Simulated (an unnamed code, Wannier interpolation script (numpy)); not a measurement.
## BeCo: Hall response at cheaper and tighter settings

Cheaper and tighter settings are run for BeCo. Which results move, and what do they cost?

Program: the unnamed code. Level of theory: PBE, plane waves, spinors with spin–orbit coupling; Wannier interpolation. Results are calculated unless marked as measured.

**1. The starting structure**

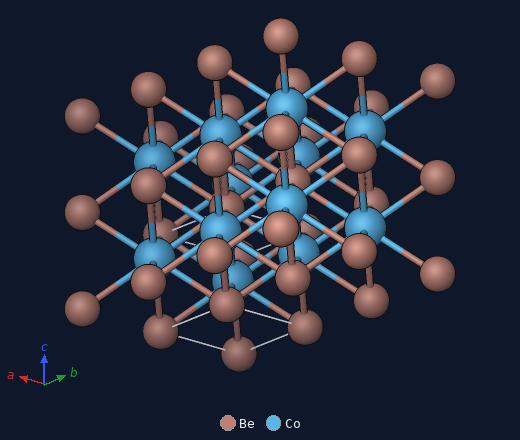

The starting structure, seen from a free direction (beryllium pink, cobalt blue). 2×3×2 cells are drawn. Some periodic images of atoms are drawn too.

The cell is taken from the Crystallography Open Database. 

**2. SCF on spinors, the unnamed code**

Anomalous and spin Hall currents need spin–orbit coupling here, so the states are spinors from the start. The run fixes the density and the energy scale for the windows of the Wannier step. With the coupling on, the direction of the moments lowers the symmetry and decides which components may be finite. A path through the zone is solved too, as a test for the model.

Starting order: parallel moments, majority spin along (0.00, 0.00, 1.00).

input.yaml

```yaml
crystal:
  lattice:
    - [2.606, 0.0, 0.0]
    - [0.0, 2.606, 0.0]
    - [0.0, 0.0, 2.606]
  atoms:
    - { symbol: Be, position: [0.0, 0.0, 0.0] }
    - { symbol: Co, position: [0.5, 0.5, 0.5], spin: 2.0, spin_axis: [0.0, 0.0, 1.0] }
kpoints:
  mp_grid: { grid: [7, 7, 7] }
  band_path:
    path:
      - [0.0, 0.0, 0.0]
      - [0.0, 0.5, 0.0]
      - [0.5, 0.5, 0.0]
      - [0.0, 0.0, 0.0]
      - [0.5, 0.5, 0.5]
      - [0.0, 0.5, 0.0]
    npoints: 15
scf:
  occupations: { method: fermi_dirac, width: 0.05 }
  n_extra_bands: 17
  max_iter: 120
hamiltonian:
  xc: pbe
  pseudopotentials: { kind: nc_fr }
magnetization:
  noncollinear: true
  spin_orbit: true
basis:
  ecutwfc: 910.0
output:
  write_bands: true
  eigenvalues: true
checkpoint:
  write: ck
```

Started as:

```
> dft run input.yaml --threads 2 --pin off --max-ram 5120MiB --backend cpu --events-out ev --progress --plain --runs-dir out
```

Numbers of over 12 decimals in the logs are rounded to 6 here.

Log:

```text
Warning: basis.ecutwfc = 910 eV is below the records' recommended 1306.14654 eV, and the density's cutoff is lower with it unless basis.ecutrho_ratio is high enough to keep the records' density cutoff: compare with a run at a higher cutoff
scf.n_extra_bands = 17 over 21 filled bands (N_el = 21.0): the run solves 38 bands
Engine: dft, aarch64-unknown-linux-gnu
Pseudopotentials: kind: nc_fr
[...]
k-point 0: bands = [... 17 lower, 14.7891, 14.8265, 15.1735, 15.2205, 15.2595, 22.5907, 22.5971, 22.6723, ... 13 higher]
  k-point 1: bands = [... 17 lower, 14.5751, 14.8160, 14.9046, 14.9990, 15.2559, 20.7568, 20.7789, 23.2934, ... 13 higher]
  k-point 2: bands = [... 17 lower, 14.0562, 14.3617, 14.4277, 14.8793, 15.2942, 17.9725, 18.0937, 24.9901, ... 13 higher]
  k-point 39: bands = [... 17 lower, 15.2830, 15.5759, 15.5866, 18.6161, 18.7387, 20.7214, 20.7343, 20.8348, ... 13 higher]
[key lines of the parts left out:]
SCF converged after 21 iterations
Magnetization: |M| = 0.3200 μB,  M = (+0.0000, -0.0000, +0.3200) μB
Free energy (F): -4543.118141 eV
Fermi energy:    15.072135 eV
```

The job ended after 29 s (2 threads of Arm Neoverse V1, shared host; peak memory 0.37 GiB; 57 s of CPU time).

This step gave:

```yaml
fermi_energy: 15.07 eV
magnetization: 0.3200 μB
```

The largest moment ends at 0.33 μB, far under the largest typed one.

The cutoff lies under the one recommended for these potentials, to save time; total energies need not be converged at it.

**3. Wannier functions**

The dense sums are done on a tight-binding model made from this coarse mesh. The frozen window covers the Fermi energy, where the model has to be best; the outer window reaches high to give the trial orbitals states to project on.

Trial orbitals: Be 2s, Be 2p, Co 4s, Co 4p and Co 3d (26 spinor functions). The windows are counted from the Fermi energy of the run before: outer to 48.0 eV above it, frozen to 2.0 eV.

input.yaml, the sections that differ from step 2:

```yaml
kpoints:
  mp_grid: { grid: [7, 7, 7] }
checkpoint:
  read: ck
  post_process_only: true
output:
  wannier:
    kmesh: [4, 4, 4]
    projections:
      - { species: Be, l: s, shell: 2 }
      - { species: Be, l: p, shell: 2 }
      - { species: Co, l: s, shell: 4 }
      - { species: Co, l: p, shell: 4 }
      - { species: Co, l: d, shell: 3 }
    seedname: w
    disentanglement:
      window: [5.34, 63.07]
      frozen_window: [5.34, 17.07]
      conv_tol: 1.0e-07
      mix: 1.0
    minimise: true
    conv_tol: 1.0e-05
    max_iter: 1500
    write_tb: true
    ahc: { kmesh: [20, 20, 20], sigma_tolerance_s_per_cm: 10.0 }
# crystal, scf, hamiltonian, magnetization, basis: as in step 2
```

Log:

```text
[...]
Be: the file doesn't list 2p, so it is added from the neutral free atom
Co: the file doesn't list 4p, so it is added from the neutral free atom
[...]
Crystal: 2 atoms, lattice volume = 17.698 Å³
Basis set: ecut = 910 eV, 1141 PW (Γ)
Bands: 38, of which v1, the nominal top of the filled ones, is band 21 counted from 1 (20 counted from 0)
Symmetry: 8 space group operations + 8 with time reversal
[...]
WARN: <dir> 346 periodic images of 282 elements of H(R) lie 4.88e-4 to 1.95e-3 Å beyond their element's nearest image, near the 9.77e-4 Å window within which an element is shared among its images; whether they share it moves the interpolated H(k) by 5.1e-3 eV (Frobenius norm, root mean square over the Brillouin zone); at the model's own mesh points H(k) does not change
[key lines of the parts left out:]
Magnetization: |M| = 0.3200 μB,  M = (-0.0000, -0.0000, +0.3200) μB
Free energy (F): -4543.118141 eV
Fermi energy:    15.072135 eV
```

Run time: 75 s. Hardware: 2 threads; peak memory 0.49 GiB.

Read from the output:

| Item | Value |
| --- | --- |
| gauge-invariant spread | 13.38 Å² |
| total spread | 17.42 Å² |
| line searches of the spread | 77 |
| subspace iterations | 38 |
| mean miss of frozen states between mesh points | 0.01834 eV |

The run warns that some states missed the solver's threshold; the test on the path below shows whether that reached the model.

**4. Berry-phase sums**

The Berry curvature peaks sharply where spin–orbit coupling splits states near the Fermi energy, so the sum is repeated on finer meshes, and a temperature smooths the occupation step.

A script picks the subspace from the projections, lowers the spread by a short descent, and takes spin and orbital operators from the orthonormalised projections. Pairs of states closer than 0.02 eV are damped in the spin and orbital sums (the key broadening serves the optics alone). Meshes are rounded to multiples of the Wannier mesh, and the results are averaged over the point group, which imposes its zeros and equalities. The tops of the windows are set anew from the energies on the Wannier mesh. Vectors are given as (σ_yz, σ_zx, σ_xy). The axis is that of the majority spin, which the programs print as a positive magnetization (up less down electrons); the magnetic moment of electrons points against their spin, so papers that count along it give the other sign.

berry.in

```
seed = w
model = projections
fermi_energy = 15.07213
temperature = 200
threads = 2
electrons = 11
moments = 0.000 -0.000 0.009  -0.000 -0.000 0.328
meshes = 20 20 20  44 44 44  68 68 68
reduce_mesh = true
outer_window = 5.34 61.36
frozen_window = 5.34 17.07
subspace_iterations = 15
spread_steps = 150
start = atomic
broadening = 0.2
plane = -0.0 -0.5 -0.5  0 1 0  0 0 1
plane_points = 61
node_window = 0.2
node_mesh = 14
tight_binding_limit = true
bands_file = bands.tsv
path = 0 0 0  0 0.5 0  0.5 0.5 0  0 0 0  0.5 0.5 0.5  0 0.5 0
check_window = 1.5
```

Started as:

```
> python berry.py berry.in
```

Log:

```text
Wannier interpolation of Berry-phase quantities

 bands 62, functions 26, k-points 64 (4 4 4), neighbours 6
 states in the outer window: 42 to 51; frozen: 10 to 14
 subspace: Omega_I = 13.4684 A^2 after 15 iterations; least singular value of the projections 1.06e-01; spread descent 46 steps; share on the trial orbitals 0.9892
 total spread 21.7948 A^2
   n      centre (A)                     spread (A^2)
   1    0.0000    0.0000    0.0000     0.9042
   2    0.0000    0.0000    0.0000     0.9050
   3    0.0000    0.0000    0.0000     0.7661
   4    0.0000    0.0000    0.0000     0.7689
   5    0.0000    0.0000    0.0000     0.7662
   6    0.0000    0.0000    0.0000     0.7690
[...]
sums are averaged over 16 operations of the point group (8 with time reversal)
 Fermi level of the model for 11 electrons at 200 K: 14.9836 eV (-89 meV from the typed one)

 bands on the path within 1.5 eV of the Fermi level: miss against the run's own, r.m.s. 30.8 meV, largest 248 meV (973 levels)
 model ready after 6 s

 anomalous Hall conductivity at the Fermi level (S/cm)
   mesh            T = 0: yz          zx          xy    |  T: yz          zx          xy       seconds   points summed
   20   20   20          0.0         0.0       212.4  |         0.0         0.0       227.8       5.0      8000
   44   44   44          0.0         0.0       193.5  |         0.0         0.0       251.1       5.1      8064
   68   68   68          0.0         0.0       203.1  |         0.0         0.0       210.4      16.0     25920
 mesh 20 20 20: spin Hall z:xy x:yz y:zx     144.2     375.9     263.9; orbital     973.1     844.3     793.7; Nernst   0.000   0.000  -0.207
 mesh 44 44 44: spin Hall z:xy x:yz y:zx     120.5     186.5      68.1; orbital     906.6     915.1     914.1; Nernst   0.000   0.000  -1.024
 mesh 68 68 68: spin Hall z:xy x:yz y:zx     132.6     172.0      85.2; orbital     898.6     877.1     884.3; Nernst   0.000   0.000   0.045
 without the off-diagonal position elements, mesh 44 44 44, at T:         0.0         0.0       251.2
 largest part removed by the averaging on the shifted mesh 20 20 20 (noise of model and mesh): ahc 2, shc 39, ohc 90

 at the Fermi level, T = 200 K: states below 11.000, density of states 1.841 /eV a cell
 anomalous Nernst conductivity yz zx xy (A/(m K)):     0.000     0.000     0.045
 plasma energies xx yy zz (eV):    7.008    7.008    7.006
 spin moment of the model (muB):    0.000    0.000    0.385
 orbital moment about the atoms (muB):   0.0000   0.0000   0.0381
 spin Hall conductivity ((hbar/e) S/cm); rows current, columns field
   x         0.0        0.0        0.0
             0.0        0.0      172.0
             0.0      -85.2        0.0
   y         0.0        0.0     -172.0
             0.0        0.0        0.0
            85.2        0.0        0.0
   z         0.0      132.6        0.0
          -132.6        0.0        0.0
             0.0        0.0        0.0
 orbital (atom-centred) Hall conductivity ((hbar/e) S/cm); rows current, columns field
   x         0.0        0.0        0.0
             0.0        0.0      877.1
             0.0     -884.3        0.0
   y         0.0        0.0     -877.1
             0.0        0.0        0.0
           884.3        0.0        0.0
   z         0.0      898.6        0.0
          -898.6        0.0        0.0
             0.0        0.0        0.0
[...]
curvature map on 61 x 61 points: largest |Omega| x y z (A^2)        0.0        2.3        7.8

 touching points of neighbouring bands within 0.2 eV: 15 found (4 s; the search isn't exhaustive)
    k (fractional)              lower band  E-EF (eV)  Chern number
  -0.0441  -0.0695   0.0000       10       0.135 line or unresolved
  -0.1172   0.0316   0.0000       10       0.029 line or unresolved
   0.0316  -0.1172   0.0000       10       0.029 line or unresolved
   0.0996   0.0337   0.0000       10       0.077 line or unresolved
   0.0337   0.0996   0.0000       10       0.077 line or unresolved
   0.0478   0.1659   0.0000       10      -0.132 line or unresolved
   0.1659   0.0478   0.0000       10      -0.132 line or unresolved
  -0.0001   0.0001   0.1700        9      -0.190 line or unresolved
   0.0679   0.1788   0.0000       10      -0.178 line or unresolved
   0.1788   0.0680   0.0000       10      -0.178 line or unresolved
  -0.1224  -0.0315   0.0000       10       0.014 line or unresolved
  -0.0315  -0.1224   0.0000       10       0.014 line or unresolved
  -0.0974   0.0341   0.0000       10       0.082 line or unresolved
   0.0341  -0.0974   0.0000       10       0.082 line or unresolved
   0.1587   0.1594  -0.5000       11      -0.123 line or unresolved

 done after 41 s
```

It took 42 s on 2 threads; peak memory 0.21 GiB.

Counting electrons on the dense mesh moves the Fermi energy by -89 meV from the typed one; the mesh and smearing of the self-consistent run and the miss of the model all enter. All sums of the script use the moved value.

The model follows the run's bands within 1.5 eV of the Fermi energy to 31 meV r.m.s. and 248 meV at worst, inside the 50 and 400 meV that were set as limits.

On the meshes from coarse to fine the Hall conductivity along the spin axis at 200 K reads 228, 251 and 210 S/cm. The last step changes it by about 19 %, so the sum is not converged.

On the meshes from coarse to fine the spin Hall component z:xy at 200 K reads 144, 120 and 133 (hbar/e) S/cm. The last step changes it by about 9 %.

T = 200 K, mesh [68, 68, 68]. Anomalous Hall conductivity, xy against shift of the Fermi energy, zero at the neutral filling:

```tsv
shift of the Fermi energy (eV)	anomalous Hall conductivity, xy (S/cm)
-1.4	-540
-1.2	498
-1.0	264
-0.8	-536
-0.6	-1410
-0.4	-752
-0.2	142
0.0	210
0.2	137
0.4	3.4
0.6	-55.2
0.8	-88.1
1.0	48.4
1.2	24.1
1.4	4.90
```

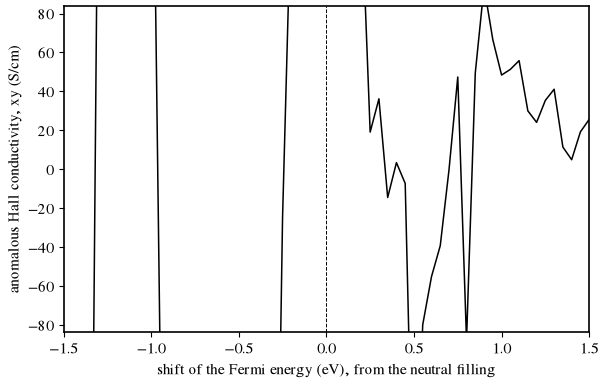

Anomalous Hall conductivity, xy, plotted against shift of the Fermi energy.

T = 200 K, mesh [68, 68, 68]. The spin Hall conductivity, z:xy by shift of the Fermi energy, zero at the neutral filling:

```tsv
shift of the Fermi energy (eV)	spin Hall conductivity, z:xy ((hbar/e) S/cm)
-1.50	-668
-1.25	-496
-1.00	-912
-0.75	-707
-0.50	-217
-0.25	22.8
0.00	133
0.25	62.4
0.50	103
0.75	99.4
1.00	61.3
1.25	50.6
1.50	57.8
```

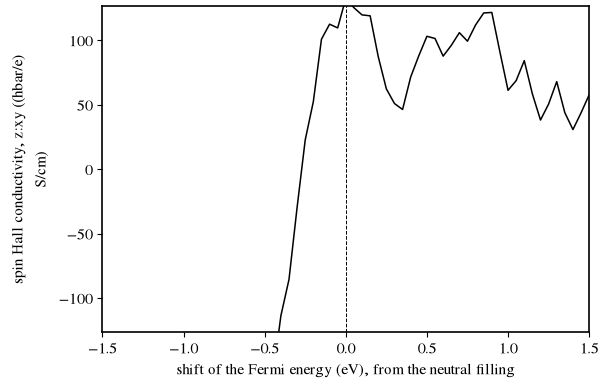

Spin Hall conductivity, z:xy, plotted against shift of the Fermi energy.

**5. The state with spin–orbit coupling, the unnamed code**

The chain is run anew with the cutoff, the self-consistent mesh, the Wannier mesh and the top of the frozen window raised together, so their effects aren't told apart.

Starting order: parallel moments, majority spin along (0.00, 0.00, 1.00).

input.yaml, the sections that differ from step 3:

```yaml
kpoints:
  mp_grid: { grid: [8, 8, 8] }
  band_path:
    path:
      - [0.0, 0.0, 0.0]
      - [0.0, 0.5, 0.0]
      - [0.5, 0.5, 0.0]
      - [0.0, 0.0, 0.0]
      - [0.5, 0.5, 0.5]
      - [0.0, 0.5, 0.0]
    npoints: 15
basis:
  ecutwfc: 1040.0
output:
  write_bands: true
  eigenvalues: true
checkpoint:
  write: ck
# crystal, scf, hamiltonian, magnetization: as in step 3
```

Started as:

```
> dft run input.yaml --threads 2 --pin off --max-ram 5120MiB --backend cpu --events-out ev --progress --plain --runs-dir out
```

Log:

```text
[...]
Crystal: 2 atoms, lattice volume = 17.698 Å³
Basis set: ecut = 1040 eV, 1357 PW (Γ)
Bands: 38, of which v1, the nominal top of the filled ones, is band 21 counted from 1 (20 counted from 0)
Symmetry: 8 space group operations + 8 with time reversal
[...]
k-points: 75 of 512 (time reversal used)
[...]
k-point 0: bands = [... 17 lower, 14.7594, 14.7981, 15.2495, 15.2950, 15.3342, 22.5806, 22.5941, 22.6574, ... 13 higher]
  k-point 1: bands = [... 17 lower, 14.5962, 14.7705, 15.0302, 15.1160, 15.3082, 21.1166, 21.1276, 23.1247, ... 13 higher]
  k-point 2: bands = [... 17 lower, 14.1611, 14.5664, 14.6243, 14.8295, 15.3433, 18.5757, 18.7137, 24.4966, ... 13 higher]
  k-point 74: bands = [... 17 lower, 15.4528, 15.9654, 15.9658, 21.5082, 21.5175, 21.7247, 21.7343, 21.7433, ... 13 higher]
[key lines of the parts left out:]
SCF converged after 18 iterations
Magnetization: |M| = 0.4258 μB,  M = (-0.0000, +0.0000, +0.4258) μB
Free energy (F): -4543.968525 eV
Fermi energy:    15.088081 eV
```

Elapsed: 49 s, on 2 threads; peak memory 0.49 GiB.

Numbers from this step:

```yaml
fermi_energy: 15.09 eV
magnetization: 0.4258 μB
```

The largest moment ends at 0.45 μB, far under the largest typed one.

Against the run before, the free energy moves by -425 meV an atom.

**6. The Wannier set**

The Wannier step is made anew for this run.

Trial orbitals: Be 2s, Be 2p, Co 4s, Co 4p and Co 3d (26 spinor functions). The windows are counted from the Fermi energy of the run before: outer to 48.0 eV above it, frozen to 3.0 eV.

input.yaml, the sections that differ from step 5:

```yaml
kpoints:
  mp_grid: { grid: [8, 8, 8] }
checkpoint:
  read: ck
  post_process_only: true
output:
  wannier:
    kmesh: [5, 5, 5]
    projections:
      - { species: Be, l: s, shell: 2 }
      - { species: Be, l: p, shell: 2 }
      - { species: Co, l: s, shell: 4 }
      - { species: Co, l: p, shell: 4 }
      - { species: Co, l: d, shell: 3 }
    seedname: w
    disentanglement:
      window: [5.32, 63.09]
      frozen_window: [5.32, 18.09]
      conv_tol: 1.0e-07
      mix: 1.0
    minimise: true
    conv_tol: 1.0e-05
    max_iter: 1500
    write_tb: true
    ahc: { kmesh: [20, 20, 20], sigma_tolerance_s_per_cm: 10.0 }
# crystal, scf, hamiltonian, magnetization, basis: as in step 5
```

Log:

```text
[...]
Be: the file doesn't list 2p, so it is added from the neutral free atom
Co: the file doesn't list 4p, so it is added from the neutral free atom
[...]
Crystal: 2 atoms, lattice volume = 17.698 Å³
Basis set: ecut = 1040 eV, 1357 PW (Γ)
Bands: 38, of which v1, the nominal top of the filled ones, is band 21 counted from 1 (20 counted from 0)
Symmetry: 8 space group operations + 8 with time reversal
[...]
k-point 0: bands = [... 17 lower, 14.7594, 14.7981, 15.2495, 15.2950, 15.3342, 22.5806, 22.5941, 22.6574, ... 13 higher]
  k-point 1: bands = [... 17 lower, 14.5962, 14.7705, 15.0302, 15.1160, 15.3082, 21.1166, 21.1276, 23.1247, ... 13 higher]
  k-point 2: bands = [... 17 lower, 14.1611, 14.5664, 14.6243, 14.8295, 15.3433, 18.5757, 18.7137, 24.4966, ... 13 higher]
  k-point 74: bands = [... 17 lower, 15.4528, 15.9654, 15.9658, 21.5082, 21.5175, 21.7247, 21.7343, 21.7433, ... 13 higher]
[...]
[key lines of the parts left out:]
Magnetization: |M| = 0.4258 μB,  M = (-0.0000, +0.0000, +0.4258) μB
Free energy (F): -4543.968525 eV
Fermi energy:    15.088081 eV
```

Run time: 99 s. Hardware: 2 threads; peak memory 0.85 GiB.

Numbers from this step:

```
gauge-invariant spread                         : 13.91 Å²
total spread                                   : 18.05 Å²
line searches of the spread                    : 38
subspace iterations                            : 49
mean miss of frozen states between mesh points : 0.008436 eV
```

The run warns that some states missed the solver's threshold; the test on the path below shows whether that reached the model.

(Continued in part 2 of 2.)

[Logs and program files are shortened in this print: banners, set-up blocks, solver, clock and traceback lines can be left out without a mark of their own.]

[Logs are printed without paths, hosts, clocks, repeated set-up lines and the standing remarks that a program may print on its own settings, such as how far it seeks lower states.]

[Hosts, paths, dates, database ids (printed as entryN), source tags and the programs' standing remarks are cut or masked in the printed files.]

[Where a cell is said to come from a database of computed structures, the database is the Materials Project.]

[Lattice constants of own cells that a recipe calls measured were typed without a cited source.]
